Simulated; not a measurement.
# V_N (0) in a 72-atom cell of AlN (P6_3mc)

One charge state (0) of a vacancy in AlN (P6_3mc), run in a cell of 72 host atoms with 1 N taken out.

Calculated with an electronic-structure code; plane-wave PAW DFT, r2SCAN; relaxation and single points of a defect supercell.

**1. The structure**

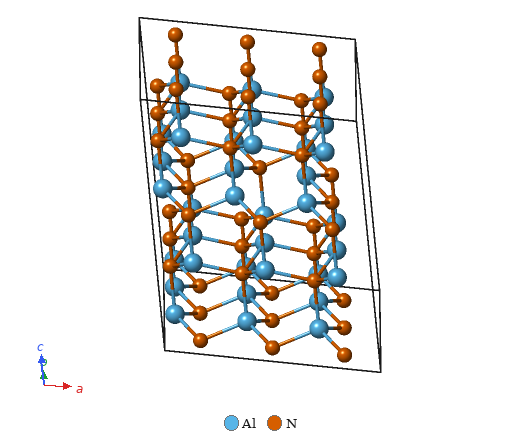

Start, viewed slightly off an axis; aluminium blue, nitrogen orange. Some periodic images of atoms are drawn too.

The cell holds 71 atoms: 36 Al and 35 N. Its edges and angles: a = 9.040 Å, b = 9.040 Å, c = 9.658 Å, α = 90.0°, β = 90.0°, γ = 120.0°. It derives from AlN (space group P6_3mc). Nearest the centre at fractional (0.556, 0.444, 0.440): Al26 at 1.83 Å, Al57 at 1.83 Å, Al34 at 1.83 Å, Al33 at 1.84 Å, N63 at 2.98 Å, N32 at 2.98 Å, N39 at 2.98 Å, N28 at 2.98 Å.

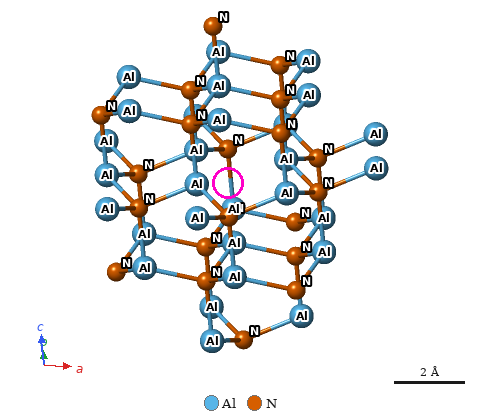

The atoms within 5 Å of the centre. A ring marks the centre wherever it is empty.

As a file:

```xyz
71
Lattice="9.0400 0.0000 0.0000 -4.5200 7.8289 0.0000 0.0000 0.0000 9.6578" Properties=species:S:1:pos:R:3 pbc="T T T"
Al    1.5067    0.8699    2.4106
Al    0.0000    1.7397    4.8250
N     1.5067    0.8699    4.2533
N     0.0000    1.7397    1.8388
Al    1.5067    0.8699    7.2395
Al    0.0000    1.7397    9.6539
N     1.5067    0.8699    9.0822
N     0.0000    1.7397    6.6677
Al    0.0000    3.4795    2.4106
Al   -1.5067    4.3494    4.8250
N     0.0000    3.4795    4.2533
N    -1.5067    4.3494    1.8388
Al    0.0000    3.4795    7.2395
Al   -1.5067    4.3494    9.6539
N     0.0000    3.4795    9.0822
N    -1.5067    4.3494    6.6677
Al   -1.5067    6.0891    2.4106
Al   -3.0133    6.9590    4.8250
N    -1.5067    6.0891    4.2533
N    -3.0133    6.9590    1.8388
Al   -1.5067    6.0891    7.2395
Al   -3.0133    6.9590    9.6539
N    -1.5067    6.0891    9.0822
N    -3.0133    6.9590    6.6677
Al    4.5200    0.8699    2.4106
Al    3.0133    1.7397    4.8250
N     4.5200    0.8699    4.2533
N     3.0133    1.7397    1.8388
Al    4.5200    0.8699    7.2395
Al    3.0133    1.7397    9.6539
N     4.5200    0.8699    9.0822
N     3.0133    1.7397    6.6677
Al    3.0133    3.4795    2.4106
Al    1.5067    4.3494    4.8250
N     1.5067    4.3494    1.8388
Al    3.0133    3.4795    7.2395
Al    1.5067    4.3494    9.6539
N     3.0133    3.4795    9.0822
N     1.5067    4.3494    6.6677
Al    1.5067    6.0891    2.4106
Al    0.0000    6.9590    4.8250
N     1.5067    6.0891    4.2533
N     0.0000    6.9590    1.8388
Al    1.5067    6.0891    7.2395
Al    0.0000    6.9590    9.6539
N     1.5067    6.0891    9.0822
N     0.0000    6.9590    6.6677
Al    7.5333    0.8699    2.4106
Al    6.0267    1.7397    4.8250
N     7.5333    0.8699    4.2533
N     6.0267    1.7397    1.8388
Al    7.5333    0.8699    7.2395
Al    6.0267    1.7397    9.6539
N     7.5333    0.8699    9.0822
N     6.0267    1.7397    6.6677
Al    6.0267    3.4795    2.4106
Al    4.5200    4.3494    4.8250
N     6.0267    3.4795    4.2533
N     4.5200    4.3494    1.8388
Al    6.0267    3.4795    7.2395
Al    4.5200    4.3494    9.6539
N     6.0267    3.4795    9.0822
N     4.5200    4.3494    6.6677
Al    4.5200    6.0891    2.4106
Al    3.0133    6.9590    4.8250
N     4.5200    6.0891    4.2533
N     3.0133    6.9590    1.8388
Al    4.5200    6.0891    7.2395
Al    3.0133    6.9590    9.6539
N     4.5200    6.0891    9.0822
N     3.0133    6.9590    6.6677
```

The host's dielectric constants go in as inputs: (4.49, 4.49, 4.72) for the electrons alone, (8.15, 8.15, 9.65) with the ions, computed on the host (DFPT, PBEsol, on the r2SCAN cell), and a cell off the functional's own equilibrium shifts the ionic part.

The relaxed host is scaled by −3.0 % along all axes; the dielectric constants are those of the unstrained host.

The cell's shortest repeat is 9.0 Å.

The total moment is held at 1 μB.

**2. Relaxation, r2SCAN**

Random displacements of about 0.05 Å break the site symmetry at the start, so that the relaxation can reach a distorted minimum if there is one. Forces are taken at one point at (¼, ¼, ¼). The electron count is odd, so at least one spin is unpaired; this run locks the moment at 1 μB.

File q0_M1.relax/input.yaml:

```yaml
crystal:
  lattice:
    - [3.01332619, 3.0e-08, 0.0]
    - [-1.50666312, 2.60961702, 0.0]
    - [0.0, 0.0, 4.82889169]
  atoms:
    - { symbol: Al, position: [0.66666667, 0.33333333, 0.49920333] }
    - { symbol: Al, position: [0.33333333, 0.66666667, 0.99920333] }
    - { symbol: "N", position: [0.66666667, 0.33333333, 0.88079667] }
    - { symbol: "N", position: [0.33333333, 0.66666667, 0.38079667] }
  supercell: [3, 3, 2]
  defects: [{ vacancy: 34 }]
basis:
  ecutwfc: 500
  xc_grid: 2
hamiltonian:
  xc: r2scan
  pseudopotentials: { kind: paw, paw: { folder: soft_1 } }
kpoints:
  mp_grid: { grid: [1, 1, 1], shift: [0.25, 0.25, 0.25] }
magnetization:
  spin_polarized: true
  initial_magnetization: 1
  spin_locking: { lock_magnetization: hard }
scf:
  occupations: { method: fixed }
  max_iter: 100
output:
  forces: true
  charged_corrections: { epsilon: [4.49, 4.49, 4.72], static_epsilon: [8.15, 8.15, 9.65] }
relax:
  f_tol: 0.02
  max_steps: 80
  random_displacement: { amplitude: 0.05, seed: 5037 }
checkpoint:
  write: "../q0_M1.relax.run"
  compress: false
  write_wavefunctions: true
  write_every: 100000
```

The run is started by

```sh
> dft run input.yaml --threads 4 --pin off --max-ram 7536MiB --backend cpu --events-out ev --progress --plain --runs-dir out
```

Numbers of over 12 decimals in the logs are rounded to 6 here.

Output:

```text
[... repeated set-up lines and file paths are left out, and long positions are rounded to six places ...]
Warning: This run holds its total moment fixed (magnetization.spin_locking.lock_magnetization: hard) and mixes its density by anderson or broyden (scf.mixing.algorithm, typed or taken by auto). [...]
Engine: dft, aarch64-unknown-linux-gnu
Pseudopotentials: kind: paw
Pseudopotential: Al, paw, valence charge 3, recommended cutoff 500 eV (meta_gga), soft_1/Al.paw
Pseudopotential: N, paw, valence charge 5, recommended cutoff 500 eV (meta_gga), soft_1/N.paw
Functional definition: r2SCAN
  parameter k0 = 0.174
  parameter k1 = 0.065
  parameter a1 = 4.9479
  exchange = r2scan_x(k0 = k0, k1 = k1, a1 = a1)
  correlation = r2scan_c
Crystal: 71 atoms, lattice volume = 683.507 Å³
Basis set: ecut = 500 eV, 17375 PW (Γ), exchange–correlation on 144×144×144 points (8 copies of the dense FFT grid, shifted against one another)
Bands: 213, of which v1, the nominal top of the filled ones, is band 142 counted from 1 (141 counted from 0)
Symmetry: 1 space group operations
k-points: 1
Non-local potential: Al, projectors of the file, l = 0: 2, l = 1: 2, l = 2: 1
Non-local potential: N, projectors of the file, l = 0: 2, l = 1: 2, l = 2: 1
PAW form: soft (Blöchl's): semilocal exchange-correlation on the pseudo side does not see the compensation charge
PAW frozen core: Al, regenerated for the run's functional (the file was generated under x = pbe(κ = 0.804, μ = 0.219515), c = pbe(β = 0.066725))
PAW frozen core: N, regenerated for the run's functional (the file was generated under x = pbe(κ = 0.804, μ = 0.219515), c = pbe(β = 0.066725))
PAW one-centre angular grid: Al, 302 points (default); XC on 160 Gauss nodes
PAW one-centre angular grid: N, 302 points (default); XC on 160 Gauss nodes
Initial density: superposition of atomic densities (chi_scale 0.1, normalization cell, long waves kept (reshape's long-wave potential 0.20 eV rms))
Starting moments: Σ|m| = 1 μB on 71 of 71 sites
Initial wavefunctions: pseudopotential atomic-orbital guess
Functional: x = r2scan, c = r2scan; τ floored in thin density (d = 2e-4 eV/Å³)
SCF iter   1: F=—  HF=-33069.177163 eV  |F-HF|=—  |Δ(HF+E_count)|=         —  Δρ=7.51e-2 (↑7.44e-2 ↓7.51e-2)  dr2=1.78e2  dr2_τ=5.63e0  dr2_m=4.10e-2  M=1.000 μB ∫|m|=1.004 μB  β_m=1.20  ethr=3.10e-3  ⟨swp⟩=5.0  Hψ=1460  notcnv=0  defer=136
preconditioner: auto → Resta (q_TF=auto, 2.355 Å⁻¹)  ε∞=3.2  [insulator: Δε(μ)=0.073 eV  Ē_g=15.946 eV  n_scr=144 (ndim 8)  ℏωp=23.9 eV  f_vac=0.000  ε∞_Penn≈3.2]
spin=Collinear: Resta preconditioning applied to the charge; magnetization (m = ρ↑ − ρ↓) channel mixes plain (no charge-response kernel on spin).
SCF iter   2: F=—  HF=-33033.603589 eV  |F-HF|=—  |Δ(HF+E_count)|=    3.56e1  Δρ=3.89e-2 (↑3.89e-2 ↓3.87e-2)  dr2=4.89e1  dr2_τ=4.10e-1  dr2_m=2.97e-3  M=1.000 μB ∫|m|=1.112 μB  β_m=1.20  ethr=3.10e-3  ⟨swp⟩=3.0  Hψ=742  notcnv=0  defer=139  κ⁻¹=1.0e0(r=1)
SCF iter   3: F=—  HF=-33027.329377 eV  |F-HF|=—  |Δ(HF+E_count)|=    6.27e0  Δρ=1.84e-2 (↑1.83e-2 ↓1.84e-2)  dr2=5.67e0  dr2_τ=6.25e-2  dr2_m=6.79e-4  M=1.000 μB ∫|m|=1.188 μB  β_m=1.20  ethr=3.10e-3  ⟨swp⟩=3.0  Hψ=671  notcnv=0  defer=139  κ⁻¹=6.2e-2(r=2)
SCF iter   4: F=—  HF=-33027.959483 eV  |F-HF|=—  |Δ(HF+E_count)|=   6.30e-1  Δρ=1.24e-2 (↑1.24e-2 ↓1.23e-2)  dr2=2.05e0  dr2_τ=3.20e-2  dr2_m=3.09e-4  M=1.000 μB ∫|m|=1.176 μB  β_m=1.20  ethr=2.00e-3  ⟨swp⟩=2.0  Hψ=446  notcnv=0  defer=139  κ⁻¹=5.2e-3(r=3)
SCF iter   5: F=—  HF=-33028.176821 eV  |F-HF|=—  |Δ(HF+E_count)|=   2.17e-1  Δρ=1.59e-3 (↑1.59e-3 ↓1.37e-3)  dr2=4.70e-2  dr2_τ=9.48e-4  dr2_m=5.14e-4  M=1.000 μB ∫|m|=1.150 μB  β_m=1.20  ethr=7.25e-4  ⟨swp⟩=2.0  Hψ=305  notcnv=0  defer=139  κ⁻¹=4.4e-5(r=4)
SCF iter   6: F=—  HF=-33028.177733 eV  |F-HF|=—  |Δ(HF+E_count)|=   9.12e-4  Δρ=1.17e-3 (↑1.17e-3 ↓9.13e-4)  dr2=3.28e-2  dr2_τ=1.66e-4  dr2_m=3.53e-4  M=1.000 μB ∫|m|=1.149 μB  β_m=1.20  ethr=1.66e-5  ⟨swp⟩=3.0  Hψ=592  notcnv=0  defer=139  κ⁻¹=2.7e-5(r=5)
SCF iter   7: F=—  HF=-33028.177875 eV  |F-HF|=—  |Δ(HF+E_count)|=   1.42e-4  Δρ=9.36e-4 (↑9.36e-4 ↓6.55e-4)  dr2=2.56e-2  dr2_τ=4.71e-5  dr2_m=2.15e-4  M=1.000 μB ∫|m|=1.150 μB  β_m=1.20  ethr=1.16e-5  ⟨swp⟩=3.0  Hψ=519  notcnv=0  defer=139  κ⁻¹=6.6e-6(r=6)
SCF iter   8: F=—  HF=-33028.175689 eV  |F-HF|=—  |Δ(HF+E_count)|=   2.19e-3  Δρ=6.69e-4 (↑6.69e-4 ↓5.18e-4)  dr2=1.50e-2  dr2_τ=3.11e-5  dr2_m=8.63e-5  M=1.000 μB ∫|m|=1.149 μB  β_m=1.20  ethr=9.06e-6  ⟨swp⟩=3.0  Hψ=520  notcnv=0  defer=139  κ⁻¹=3.9e-6(r=7)
SCF iter   9: F=—  HF=-33028.171263 eV  |F-HF|=—  |Δ(HF+E_count)|=   4.43e-3  Δρ=2.93e-4 (↑2.40e-4 ↓2.93e-4)  dr2=1.89e-3  dr2_τ=1.85e-5  dr2_m=1.15e-4  M=1.000 μB ∫|m|=1.160 μB  β_m=1.20  ethr=5.29e-6  ⟨swp⟩=3.5  Hψ=593  notcnv=0  defer=139  κ⁻¹=2.8e-6(r=8)
SCF iter  10: F=—  HF=-33028.173604 eV  |F-HF|=—  |Δ(HF+E_count)|=   2.34e-3  Δρ=1.97e-4 (↑1.97e-4 ↓1.19e-4)  dr2=4.93e-4  dr2_τ=3.50e-6  dr2_m=9.37e-5  M=1.000 μB ∫|m|=1.150 μB  β_m=1.20  ethr=6.67e-7  ⟨swp⟩=3.0  Hψ=717  notcnv=0  defer=139  κ⁻¹=5.4e-6(r=8)
SCF iter  11: F=—  HF=-33028.174704 eV  |F-HF|=—  |Δ(HF+E_count)|=   1.10e-3  Δρ=2.01e-4 (↑2.01e-4 ↓6.87e-5)  dr2=5.61e-4  dr2_τ=1.96e-6  dr2_m=7.56e-5  M=1.000 μB ∫|m|=1.149 μB  β_m=1.20  ethr=1.74e-7  ⟨swp⟩=3.0  Hψ=589  notcnv=0  defer=139  κ⁻¹=1.4e-5(r=8)
SCF iter  12: F=—  HF=-33028.175542 eV  |F-HF|=—  |Δ(HF+E_count)|=   8.38e-4  Δρ=1.65e-4 (↑1.65e-4 ↓5.57e-5)  dr2=3.79e-4  dr2_τ=1.28e-6  dr2_m=5.07e-5  M=1.000 μB ∫|m|=1.148 μB  β_m=1.20  ethr=1.74e-7  ⟨swp⟩=3.0  Hψ=589  notcnv=0  defer=139  κ⁻¹=3.9e-6(r=8)
SCF iter  13: F=—  HF=-33028.176703 eV  |F-HF|=—  |Δ(HF+E_count)|=   1.16e-3  Δρ=9.23e-5 (↑9.23e-5 ↓3.47e-5)  dr2=1.17e-4  dr2_τ=4.61e-7  dr2_m=1.51e-5  M=1.000 μB ∫|m|=1.146 μB  β_m=1.20  ethr=1.34e-7  ⟨swp⟩=4.0  Hψ=803  notcnv=0  defer=139  κ⁻¹=2.3e-4(r=8)
SCF iter  14: F=—  HF=-33028.176975 eV  |F-HF|=—  |Δ(HF+E_count)|=   2.72e-4  Δρ=6.56e-5 (↑6.56e-5 ↓2.43e-5)  dr2=6.54e-5  dr2_τ=2.19e-7  dr2_m=6.81e-6  M=1.000 μB ∫|m|=1.145 μB  β_m=1.20  ethr=4.14e-8  ⟨swp⟩=3.0  Hψ=764  notcnv=0  defer=139  κ⁻¹=1.6e-4(r=8)
SCF iter  15: F=—  HF=-33028.177066 eV  |F-HF|=—  |Δ(HF+E_count)|=   9.06e-5  Δρ=5.18e-5 (↑5.18e-5 ↓2.11e-5)  dr2=4.31e-5  dr2_τ=1.33e-7  dr2_m=4.10e-6  M=1.000 μB ∫|m|=1.145 μB  β_m=1.20  ethr=2.31e-8  ⟨swp⟩=3.0  Hψ=587  notcnv=0  defer=139  κ⁻¹=6.2e-5(r=8)
SCF iter  16: F=—  HF=-33028.177163 eV  |F-HF|=—  |Δ(HF+E_count)|=   9.71e-5  Δρ=3.34e-5 (↑3.34e-5 ↓1.95e-5)  dr2=1.92e-5  dr2_τ=8.30e-8  dr2_m=1.46e-6  M=1.000 μB ∫|m|=1.145 μB  β_m=1.20  ethr=1.52e-8  ⟨swp⟩=4.0  Hψ=799  notcnv=0  defer=139  κ⁻¹=4.4e-5(r=8)
[...]
relax step   7: F+E_penalty+E_count = -33030.96913757 eV  Δ(F+E_penalty+E_count) = -2.189e-3 eV  max|allowed force component| = 3.382e-2 eV/Å  Δτ_max = 0.0130 Å  (9 SCF iters, accepted)
relax step   8: F+E_penalty+E_count = -33030.96990960 eV  Δ(F+E_penalty+E_count) = -7.720e-4 eV  max|allowed force component| = 2.091e-2 eV/Å  Δτ_max = 0.0078 Å  (9 SCF iters, accepted)
SCF iter   1: F=—  HF=-33030.970196 eV  |F-HF|=—  |Δ(HF+E_count)|=         —  Δρ=1.34e-4 (↑1.34e-4 ↓9.79e-5)  dr2=3.68e-4  dr2_τ=2.55e-4  dr2_m=1.25e-5  M=1.000 μB ∫|m|=1.176 μB  β_m=1.20  ethr=1.31e-6  ⟨swp⟩=5.0  Hψ=831  notcnv=0  defer=139
SCF iter   2: F=—  HF=-33030.970226 eV  |F-HF|=—  |Δ(HF+E_count)|=   3.00e-5  Δρ=9.95e-5 (↑9.95e-5 ↓7.93e-5)  dr2=2.37e-4  dr2_τ=6.39e-7  dr2_m=2.29e-6  M=1.000 μB ∫|m|=1.177 μB  β_m=1.20  ethr=1.30e-7  ⟨swp⟩=2.0  Hψ=658  notcnv=0  defer=128  κ⁻¹=1.0e0(r=1)
SCF iter   3: F=—  HF=-33030.970232 eV  |F-HF|=—  |Δ(HF+E_count)|=   5.83e-6  Δρ=5.31e-5 (↑5.30e-5 ↓5.31e-5)  dr2=8.46e-5  dr2_τ=2.59e-7  dr2_m=8.41e-8  M=1.000 μB ∫|m|=1.177 μB  β_m=1.20  ethr=8.38e-8  ⟨swp⟩=2.5  Hψ=516  notcnv=0  defer=127  κ⁻¹=1.7e-1(r=2)
SCF iter   4: F=—  HF=-33030.970107 eV  |F-HF|=—  |Δ(HF+E_count)|=   1.25e-4  Δρ=3.02e-5 (↑1.78e-5 ↓3.02e-5)  dr2=1.41e-5  dr2_τ=5.49e-8  dr2_m=6.21e-7  M=1.000 μB ∫|m|=1.177 μB  β_m=1.20  ethr=2.99e-8  ⟨swp⟩=2.0  Hψ=513  notcnv=0  defer=126  κ⁻¹=1.5e-2(r=3)
SCF iter   5: F=—  HF=-33030.970124 eV  |F-HF|=—  |Δ(HF+E_count)|=   1.66e-5  Δρ=6.09e-6 (↑5.96e-6 ↓6.09e-6)  dr2=9.19e-7  dr2_τ=7.10e-9  dr2_m=2.37e-8  M=1.000 μB ∫|m|=1.177 μB  β_m=1.20  ethr=5.00e-9  ⟨swp⟩=3.5  Hψ=795  notcnv=0  defer=127  κ⁻¹=9.0e-4(r=4)
SCF iter   6: F=—  HF=-33030.970124 eV  |F-HF|=—  |Δ(HF+E_count)|=   3.73e-7  Δρ=3.52e-6 (↑3.52e-6 ↓3.49e-6)  dr2=3.04e-7  dr2_τ=1.87e-9  dr2_m=4.84e-9  M=1.000 μB ∫|m|=1.177 μB  β_m=1.20  ethr=3.25e-10  ⟨swp⟩=2.5  Hψ=514  notcnv=0  defer=127  κ⁻¹=5.0e-4(r=5)
SCF iter   7: F=—  HF=-33030.970125 eV  |F-HF|=—  |Δ(HF+E_count)|=   1.11e-7  Δρ=1.54e-6 (↑1.54e-6 ↓1.50e-6)  dr2=4.01e-8  dr2_τ=3.83e-10  dr2_m=1.79e-9  M=1.000 μB ∫|m|=1.177 μB  β_m=1.20  ethr=3.53e-11  ⟨swp⟩=2.0  Hψ=1230  notcnv=0  κ⁻¹=7.1e-5(r=6)
SCF iter   8: F=-33030.970125 eV  HF=-33030.970125 eV  |F-HF|=4.71e-9  |Δ(HF+E_count)|=   4.27e-8  Δρ=5.94e-7 (↑5.94e-7 ↓5.94e-7)  dr2=6.32e-9  dr2_τ=5.57e-11  dr2_m=2.38e-10  M=1.000 μB ∫|m|=1.177 μB  ethr=1.42e-11  ⟨swp⟩=3.0  Hψ=930  notcnv=0
SCF 9 converged in 8 iterations: F = -33030.970125 eV  dr2 = 6.32e-9
relax step   9: F+E_penalty+E_count = -33030.97012455 eV  Δ(F+E_penalty+E_count) = -2.150e-4 eV  max|allowed force component| = 1.016e-2 eV/Å  Δτ_max = 0.0053 Å  (8 SCF iters, accepted)
NSCF: frozen V_eff on 1 k-points
the band table was solved once a step of the walk had ended and its energy, with any forces and stress, was formed, with the checks that follow a solve (2328 applications of the Hamiltonian). They found nothing against the state; [...]
iter 1 solved again at ethr=2.23e-12 eV; its pass at ethr=3.10e-3 eV (dr2=6.31e-9 eV) is discarded
SCF iter   1: F=—  HF=-33030.970125 eV  |F-HF|=—  |Δ(HF+E_count)|=         —  Δρ=5.94e-7 (↑5.94e-7 ↓5.94e-7)  dr2=6.32e-9  dr2_τ=5.58e-11  dr2_m=2.38e-10  M=1.000 μB ∫|m|=1.177 μB  β_m=1.20  ethr=2.23e-12  ⟨swp⟩=1.0  Hψ=1182  notcnv=0
SCF iter   2: F=-33030.970125 eV  HF=-33030.970125 eV  |F-HF|=2.84e-9  |Δ(HF+E_count)|=   3.84e-9  Δρ=4.28e-7 (↑4.28e-7 ↓4.21e-7)  dr2=3.47e-9  dr2_τ=2.56e-11  dr2_m=5.05e-11  M=1.000 μB ∫|m|=1.177 μB  ethr=2.23e-12  ⟨swp⟩=3.0  Hψ=720  notcnv=0
SCF 10 converged in 2 iterations: F = -33030.970125 eV  dr2 = 3.47e-9
NSCF: frozen V_eff on 1 k-points
the band table was solved once a step of the walk had ended and its energy, with any forces and stress, was formed, with the checks that follow a solve (1556 applications of the Hamiltonian). They found nothing against the state; [...]
SCF converged after 2 iterations
Stability not checked: this state was not tested for a lower state beside it, because the mixer in use, unlike msr1, does not test its closes by its own steps (another_mixer; see scf.mixing.algorithm and scf.lower_state_search)
Magnetization: 1.0000 μB (142.0000 up, 141.0000 down)
Absolute magnetization: 1.1845 μB (∫|ρ↑−ρ↓|, with the PAW one-centre terms)
Spin contamination: 0.0147 ħ² per cell (⟨S²⟩ above its minimum at these occupations)
Per-site moments (μB) at R_I (Å): [(-6.046232503974683e-5, 0.754097), (2.2662150253285096e-5, 0.752707), (0.025472, 0.747893), [... 68 left out ...]
Free energy (F): -33030.970125 eV
Harris-Foulkes:  -33030.970125 eV  (|F-HF|=2.84e-9)
Internal energy: -33030.970125 eV  (E = F + TS)
E sigma→0 (E₀):  -33030.970125 eV
Fermi energy:    11.132601 (↑ 11.132601, ↓ 8.015061) eV
--- Per-component energies (eV) ---
  E_band       = 618.766518
  E_kinetic    = 5686.663279
  E_local      = -7270.122895  (includes V_loc(G=0)·N_el)
  E_nonlocal   = 1566.663078
  E_hartree    = 2758.876669
  E_xc         = -3448.754295
  E_vxc        = -4214.230545  (∫ρ·V_xc dr)
  E_paw        = -21672.596201  (= ΣΔE_a)
  E_vpaw       = -890.312031  (= ΣTr[D̂ρ^β])
  E_aug_tail   = 0.000236  (compensation charges beyond the density's cutoff)
  E_vtau       = 222.351910  (kinetic-family band-sum trace: ∫τ·v_τ [+ j·A + Jᵃ·Aᵃ] dr)
  E_ewald      = -10648.501336
  E_core_change = -3.198660  (= ΣΔE_core)
  E_smearing   = -0.000000  (= −TS)
  E_closure    = 0.000000  (closes the sum)
  Σ components = -33030.970125   (vs F -33030.970125, Δ=0.00e0)
--- Forces (eV/Å), atoms counted from 1 ---
  atom   1  Al     0.00284904     0.00477540    -0.00216505
  atom   2  Al    -0.00145557     0.00482599     0.00126653
  [... 23 atoms left out ...]
  atom  26  Al     0.00661486     0.00156059    -0.00120389
  [... 1 atom left out ...]
  atom  28  N     -0.00146206    -0.00318010    -0.00092329
  [... 3 atoms left out ...]
  atom  32  N     -0.00074074     0.00258905    -0.00231406
  atom  33  Al    -0.00463752    -0.00679232     0.01078853
  atom  34  Al    -0.00067239     0.00179950     0.00434239
  atom  35  N     -0.00590328     0.00114122    -0.00458177
  [... 3 atoms left out ...]
  atom  39  N      0.00077039    -0.00057915    -0.00290981
  [... 17 atoms left out ...]
  atom  57  Al    -0.00649425    -0.00699060    -0.00002764
  [... 1 atom left out ...]
  atom  59  N      0.00369626     0.00457954    -0.00322679
  [... 3 atoms left out ...]
  atom  63  N      0.00172610     0.00009045     0.00303563
  [... 8 atoms left out ...]
  max |Σ_I F_I| component: 4.50e-2 eV/Å
--- Band table (eV) ---
  k-point 0 ↑: bands = ["-8.3420", "-7.9989", "-7.9674", "-7.8350", [... 205 left out ...] "19.2797", "19.3078", "19.3515", "19.7141"]
  k-point 0 ↓: bands = ["-8.3325", "-7.9931", "-7.9502", "-7.8268", [... 205 left out ...] "19.3003", "19.3495", "19.3686", "19.7462"]
--- Relaxed structure (9 steps of the walk, 8 accepted, 0 SCFs on fresh bases) ---
  F+E_penalty+E_count = -33030.97012455 eV   max|allowed force component| = 1.016e-2 eV/Å
  atoms:
    - { symbol: Al, position: [0.222617, 0.112460, 0.249672] }
    - { symbol: Al, position: [0.109478, 0.221500, 0.499195] }
    [... 23 atoms left out ...]
    - { symbol: Al, position: [0.437132, 0.229488, 0.501058] }
    [... 1 atom left out ...]
    - { symbol: N, position: [0.448235, 0.229006, 0.195451] }
    [... 3 atoms left out ...]
    - { symbol: N, position: [0.442437, 0.219558, 0.692246] }
    - { symbol: Al, position: [0.567117, 0.452829, 0.256427] }
    - { symbol: Al, position: [0.442204, 0.540606, 0.497815] }
    - { symbol: N, position: [0.446951, 0.554244, 0.193706] }
    [... 3 atoms left out ...]
    - { symbol: N, position: [0.443866, 0.554906, 0.689733] }
    [... 17 atoms left out ...]
    - { symbol: Al, position: [0.771528, 0.555678, 0.488381] }
    [... 1 atom left out ...]
    - { symbol: N, position: [0.784835, 0.559203, 0.186108] }
    [... 3 atoms left out ...]
    - { symbol: N, position: [0.772141, 0.552947, 0.682104] }
    [... 8 atoms left out ...]
```

Wall time 4.3 min (4 threads of Arm Neoverse V2, shared host); peak memory 2.5 GiB; 17 min of CPU time.

(Part 1 of 2 ends here.)

[Logs are printed without paths, hosts, clocks, repeated set-up lines and the standing remarks that a program may print on its own settings, such as how far it seeks lower states.]

[Hosts, paths, dates, database ids (printed as entryN), source tags and the programs' standing remarks are cut or masked in the printed files.]

[A defect's name tells the site on which it was built; relaxed atoms can leave that site.]

[For some hosts the program warned that the k-mesh of the response run may be too coarse for force constants and the static dielectric constant; such warnings are not shown here.]
